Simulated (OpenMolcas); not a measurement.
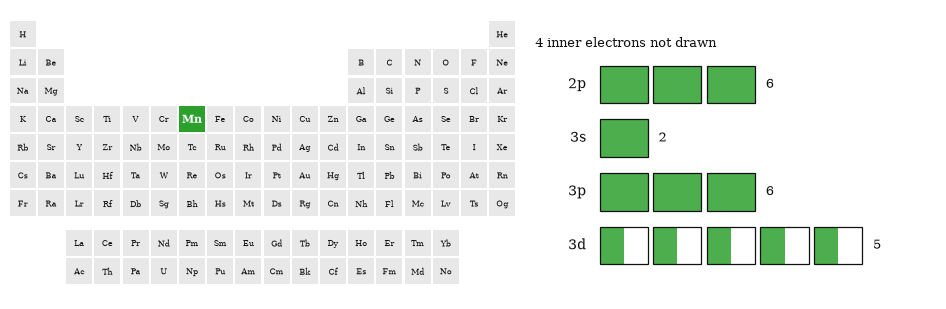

Left, the place of manganese in the periodic table; right, the outer shells of the leading configuration of the lowest level: a box for each of the 2l + 1 orbitals, shaded by the share of the shell that is filled, with the electron count at the right.

Multiconfigurational calculation: Mn²⁺ (part 1 of 2)

System: Mn²⁺, among 6 point charges of −1 e at 1.93 Å, octahedron (Oh), whose field is part of the energies.
Method: state-averaged CASSCF, active space 5 electrons in the shell 3d, basis ANO-RCC-VTZP, DKH2 scalar Hamiltonian, spin-orbit coupling by RASSI with atomic mean-field integrals (OpenMolcas).

Input:
```
&GATEWAY
Coord
1

Mn 0.0 0.0 0.0
Basis=ANO-RCC-VTZP
Group=XYZ
NoMove
AngMom=0.0 0.0 0.0
AMFI
XField
3 Angstrom 0
1.930000 0.000000 0.000000 -1.000000
0.000000 1.930000 0.000000 -1.000000
0.000000 0.000000 1.930000 -1.000000
&SEWARD
&RASSCF
FileOrb=start.orb
Symmetry=1
Spin=6
nActEl=5 0 0
Inactive=3 6
Ras2=5 0
CIRoot=1 1 1
SDav=1
CIMx=300
Iter=120 100
PrWF=0.3
OrbListing=Nothing
MaxOrb=0
>>> COPY $Project.JobIph JOB001
&RASSCF
FileOrb=start.orb
Symmetry=1
Spin=4
nActEl=5 0 0
Inactive=3 6
Ras2=5 0
CIRoot=24 24 1
SDav=24
CIMx=300
Iter=120 100
PrWF=0.3
OrbListing=Nothing
MaxOrb=0
>>> COPY $Project.JobIph JOB002
&RASSCF
FileOrb=start.orb
Symmetry=1
Spin=2
nActEl=5 0 0
Inactive=3 6
Ras2=5 0
CIRoot=75 75 1
SDav=75
CIMx=300
Iter=120 100
PrWF=0.3
OrbListing=Nothing
MaxOrb=0
>>> COPY $Project.JobIph JOB003
&RASSI
NrOfJobIphs=3 1 24 75
1
1 2 3 4 5 6 7 8 9 10 11 12 13 14 15 16 17 18 19 20 21 22 23 24
1 2 3 4 5 6 7 8 9 10 11 12 13 14 15 16 17 18 19 20 21 22 23 24 25 26 27
28 29 30 31 32 33 34 35 36 37 38 39 40 41 42 43 44 45 46 47 48 49 50 51
52 53 54 55 56 57 58 59 60 61 62 63 64 65 66 67 68 69 70 71 72 73 74 75
IphNames
JOB001
JOB002
JOB003
EJob
SpinOrbit
DIPRint=1.0
SOCoupling=1000.0
Subsets=2
Property=9
'ANGMOM' 1 'ANGMOM' 2 'ANGMOM' 3 'MLTPL  1' 1 'MLTPL  1' 2 'MLTPL  1' 3
'AMFI' 1 'AMFI' 2 'AMFI' 3
SOProperty=3
'ANGMOM' 1 'ANGMOM' 2 'ANGMOM' 3
```

The file start.orb holds starting orbitals from an earlier step. A driver script formed the levels outside the program, from RASSI's spin-orbit matrix and the active-space energies, averaged over the components of each term or state.

Launched with:
```bash
OMP_NUM_THREADS=1 MOLCAS_MEM=1689 MOLCAS_PROJECT=a pymolcas a.inp > a.log  # once for each step of the input, in one work folder
```

Log (extracts):
```
--- SEWARD ---
Basis set label: MN.ANO-RCC...6S5P3D2F1G.

      Electronic valence basis set:
      ------------------
      Associated Effective Charge  25.000000 au
      Associated Actual Charge     25.000000 au
      Nuclear Model: Point charge

      Shell  nPrim  nBasis  Cartesian Spherical Contaminant
         s      21       6        X
         p      15       5        X
         d      10       3                 X
         f       6       2                 X
         g       4       1                 X
                  Relativistic Douglas-Kroll-Hess integrals:
                    - DKH order of Hamiltonian: 2
                    - DKH order of Properties : 0
                  Atomic mean-field integrals
--- RASSCF ---
Wave function specifications:
      -----------------------------

      Number of closed shell electrons          18
      Number of electrons in active shells       5
      Max number of holes in RAS1 space          0
      Max nr of electrons in RAS3 space          0
      Number of inactive orbitals                9
      Number of active orbitals                  5
      Number of secondary orbitals              45
      Spin quantum number                      2.5
      State symmetry                             1
Orbital specifications:
      -----------------------

      Symmetry species                           1   2
                                                ag  au
      Frozen orbitals                            0   0
      Inactive orbitals                          3   6
      Active orbitals                            5   0
      RAS1 orbitals                              0   0
      RAS2 orbitals                              5   0
      RAS3 orbitals                              0   0
      Secondary orbitals                        22  23
      Deleted orbitals                           0   0
      Number of basis functions                 30  29
      Number of CSFs                             1
      Number of root(s) required                 1
      Iter CI   SX   CI       RASSCF       Energy    max ROT     max BLB   max BLB  Level Ln srch  Step   QN
          iter iter root      energy       change     param      element    value   shift minimum  type update
 Nr of preliminary CI iterations:   1
      Total energies have been shifted. Add                -1000.00 au
        1   1   11    1  -159.87316161    0.00E+00  -8.76E-02    8  16 1  1.13E-01*  0.28   0.00    SX    NO
        2   1   11    1  -159.89626603   -2.31E-02*  2.20E-02    4  10 2  9.50E-02*  0.40   0.00    SX    NO
        3   1   11    1  -159.90011350   -3.85E-03* -1.22E-02    6  12 2 -3.80E-02*  0.34   0.00    SX    NO
        4   1   10    1  -159.90100316   -8.90E-04*  6.33E-03    4  10 2  2.27E-02*  0.37   0.00    SX    NO
        5   1   10    1  -159.90125520   -2.52E-04*  1.99E-03    6  12 2 -1.12E-02*  0.35   0.66    QN   YES
        6   1    7    1  -159.90134750   -9.23E-05* -1.42E-04    6  14 1  2.51E-04*  0.36   1.01    QN   YES
        7   1    7    1  -159.90134762   -1.26E-07* -6.97E-05    6  14 1  7.46E-05   0.36   1.49    LS   YES
        8   1    6    1  -159.90134764   -1.54E-08* -1.25E-05    6  12 2  3.23E-05   0.36   1.00    QN   YES
        9   1    4    1  -159.90134764   -1.72E-09   1.84E-06    7  15 1 -2.85E-06   0.36   1.08    QN   YES
      Convergence after  9 iterations
       10   1    4    1  -159.90134764   -3.48E-11   1.84E-06    5  11 2 -1.53E-06   0.36   1.08    QN   YES
      Natural orbitals and occupation numbers for root  1
      sym 1:   1.000000   1.000000   1.000000   1.000000   1.000000
::    RASSCF root number  1 Total energy:  -1159.90134764
--- RASSCF ---
Wave function specifications:
      -----------------------------

      Number of closed shell electrons          18
      Number of electrons in active shells       5
      Max number of holes in RAS1 space          0
      Max nr of electrons in RAS3 space          0
      Number of inactive orbitals                9
      Number of active orbitals                  5
      Number of secondary orbitals              45
      Spin quantum number                      1.5
      State symmetry                             1
Orbital specifications:
      -----------------------

      Symmetry species                           1   2
                                                ag  au
      Frozen orbitals                            0   0
      Inactive orbitals                          3   6
      Active orbitals                            5   0
      RAS1 orbitals                              0   0
      RAS2 orbitals                              5   0
      RAS3 orbitals                              0   0
      Secondary orbitals                        22  23
      Deleted orbitals                           0   0
      Number of basis functions                 30  29
      Number of CSFs                            24
      Number of root(s) required                24
      Iter CI   SX   CI       RASSCF       Energy    max ROT     max BLB   max BLB  Level Ln srch  Step   QN
          iter iter root      energy       change     param      element    value   shift minimum  type update
 Nr of preliminary CI iterations:   1
      Total energies have been shifted. Add                -1000.00 au
        1   1    6    0  -159.71488784    0.00E+00  -1.86E-02    6  14 1 -2.17E-02*  0.35   0.00    SX    NO
        2   1    9    0  -159.71637532   -1.49E-03*  2.10E-03    6  10 2 -2.21E-02*  0.33   0.00    SX    NO
        3   1   10    0  -159.71655206   -1.77E-04*  3.05E-03    6  10 2  6.27E-03*  0.34   0.00    SX    NO
        4   1   10    0  -159.71659140   -3.93E-05*  1.17E-03    6  10 2 -5.12E-03*  0.33   0.00    SX    NO
        5   1    9    0  -159.71660230   -1.09E-05*  5.16E-04    6  10 2  2.39E-03*  0.34   0.65    QN   YES
        6   1    7    0  -159.71660705   -4.75E-06* -3.43E-05    6  10 2 -6.47E-05   0.33   1.01    QN   YES
        7   1    6    0  -159.71660706   -1.12E-08* -1.25E-05    6  10 2 -2.44E-05   0.33   1.38    QN   YES
        8   1    4    0  -159.71660706   -1.00E-09  -5.90E-07    8  16 1  9.30E-07   0.33   1.01    QN   YES
      Convergence after  8 iterations
        9   1    4    0  -159.71660706   -2.96E-12  -5.90E-07    6  14 1  2.82E-07   0.33   1.01    QN   YES
      Natural orbitals and occupation numbers for root  1
      sym 1:   1.668260   1.013922   0.908320   1.083328   0.326170
      Natural orbitals and occupation numbers for root  2
      sym 1:   1.017043   1.067677   0.314358   1.679807   0.921115
      Natural orbitals and occupation numbers for root  3
      sym 1:   1.034467   1.713844   0.283564   1.013742   0.954382
::    RASSCF root number  1 Total energy:  -1159.76217688
::    RASSCF root number  2 Total energy:  -1159.76217688
::    RASSCF root number  3 Total energy:  -1159.76217688
::    RASSCF root number  4 Total energy:  -1159.75722447
::    RASSCF root number  5 Total energy:  -1159.75722447
::    RASSCF root number  6 Total energy:  -1159.75722447
::    RASSCF root number  7 Total energy:  -1159.75550373
::    RASSCF root number  8 Total energy:  -1159.75550373
::    RASSCF root number  9 Total energy:  -1159.75469382
::    RASSCF root number 10 Total energy:  -1159.72637120
::    RASSCF root number 11 Total energy:  -1159.72637120
::    RASSCF root number 12 Total energy:  -1159.72637120
::    RASSCF root number 13 Total energy:  -1159.72275405
::    RASSCF root number 14 Total energy:  -1159.72275405
::    RASSCF root number 15 Total energy:  -1159.72275405
::    RASSCF root number 16 Total energy:  -1159.71898169
::    RASSCF root number 17 Total energy:  -1159.71898169
::    RASSCF root number 18 Total energy:  -1159.65901546
::    RASSCF root number 19 Total energy:  -1159.65901546
::    RASSCF root number 20 Total energy:  -1159.65901546
::    RASSCF root number 21 Total energy:  -1159.65317542
::    RASSCF root number 22 Total energy:  -1159.65317542
::    RASSCF root number 23 Total energy:  -1159.65317542
::    RASSCF root number 24 Total energy:  -1159.65275236
--- RASSCF ---
Wave function specifications:
      -----------------------------

      Number of closed shell electrons          18
      Number of electrons in active shells       5
      Max number of holes in RAS1 space          0
      Max nr of electrons in RAS3 space          0
      Number of inactive orbitals                9
      Number of active orbitals                  5
      Number of secondary orbitals              45
      Spin quantum number                      0.5
      State symmetry                             1
Orbital specifications:
      -----------------------

      Symmetry species                           1   2
                                                ag  au
      Frozen orbitals                            0   0
      Inactive orbitals                          3   6
      Active orbitals                            5   0
      RAS1 orbitals                              0   0
      RAS2 orbitals                              5   0
      RAS3 orbitals                              0   0
      Secondary orbitals                        22  23
      Deleted orbitals                           0   0
      Number of basis functions                 30  29
      Number of CSFs                            75
      Number of root(s) required                75
      Iter CI   SX   CI       RASSCF       Energy    max ROT     max BLB   max BLB  Level Ln srch  Step   QN
          iter iter root      energy       change     param      element    value   shift minimum  type update
 Nr of preliminary CI iterations:   1
      Total energies have been shifted. Add                -1000.00 au
        1   1    8    0  -159.60681191    0.00E+00   1.15E-02    6  14 1 -1.32E-02*  0.33   0.00    SX    NO
        2   1    9    0  -159.60736632   -5.54E-04* -1.40E-03    6  10 2 -1.37E-02*  0.32   0.00    SX    NO
        3   1   10    0  -159.60743473   -6.84E-05*  2.05E-03    6  10 2  4.28E-03*  0.32   0.00    SX    NO
        4   1    9    0  -159.60745121   -1.65E-05* -8.54E-04    6  10 2 -3.45E-03*  0.32   0.00    SX    NO
        5   1    9    0  -159.60745621   -5.00E-06* -3.72E-04    6  10 2  1.72E-03*  0.32   0.64    QN   YES
        6   1    7    0  -159.60745867   -2.45E-06* -1.98E-05    6  10 2 -3.89E-05   0.32   1.01    QN   YES
        7   1    5    0  -159.60745867   -3.72E-09  -7.17E-06    6  10 2 -1.38E-05   0.32   1.38    QN   YES
      Convergence after  7 iterations
        8   1    5    0  -159.60745867   -3.24E-10  -7.17E-06    6  10 2  4.55E-07   0.32   1.38    QN   YES
      Natural orbitals and occupation numbers for root  1
      sym 1:   0.365225   1.597680   1.578247   1.035747   0.423101
      Natural orbitals and occupation numbers for root  2
      sym 1:   0.422967   1.597778   1.035578   1.578413   0.365264
      Natural orbitals and occupation numbers for root  3
      sym 1:   1.544992   1.545119   0.475348   1.088315   0.346226
::    RASSCF root number  1 Total energy:  -1159.70254584
::    RASSCF root number  2 Total energy:  -1159.70254584
::    RASSCF root number  3 Total energy:  -1159.70254584
::    RASSCF root number  4 Total energy:  -1159.69955705
::    RASSCF root number  5 Total energy:  -1159.69773235
::    RASSCF root number  6 Total energy:  -1159.69773235
::    RASSCF root number  7 Total energy:  -1159.69773235
::    RASSCF root number  8 Total energy:  -1159.69720512
::    RASSCF root number  9 Total energy:  -1159.69720512
::    RASSCF root number 10 Total energy:  -1159.69720512
::    RASSCF root number 11 Total energy:  -1159.69585466
::    RASSCF root number 12 Total energy:  -1159.69585466
::    RASSCF root number 13 Total energy:  -1159.69326372
::    RASSCF root number 14 Total energy:  -1159.67657983
::    RASSCF root number 15 Total energy:  -1159.67657983
::    RASSCF root number 16 Total energy:  -1159.67657983
::    RASSCF root number 17 Total energy:  -1159.67074687
::    RASSCF root number 18 Total energy:  -1159.67074687
::    RASSCF root number 19 Total energy:  -1159.66326388
::    RASSCF root number 20 Total energy:  -1159.66326388
::    RASSCF root number 21 Total energy:  -1159.66326388
::    RASSCF root number 22 Total energy:  -1159.65845486
::    RASSCF root number 23 Total energy:  -1159.65694204
::    RASSCF root number 24 Total energy:  -1159.65694204
::    RASSCF root number 25 Total energy:  -1159.65694204
::    RASSCF root number 26 Total energy:  -1159.64913936
::    RASSCF root number 27 Total energy:  -1159.64913936
::    RASSCF root number 28 Total energy:  -1159.64913936
::    RASSCF root number 29 Total energy:  -1159.64643330
::    RASSCF root number 30 Total energy:  -1159.64643330
```

(Continued in part 2.) Outcome of the run: converged.

Time and hardware: the OpenMolcas run behind this took 25 s of wall time on one thread of Arm Neoverse V1. The host was shared with other jobs, which can slow a run.
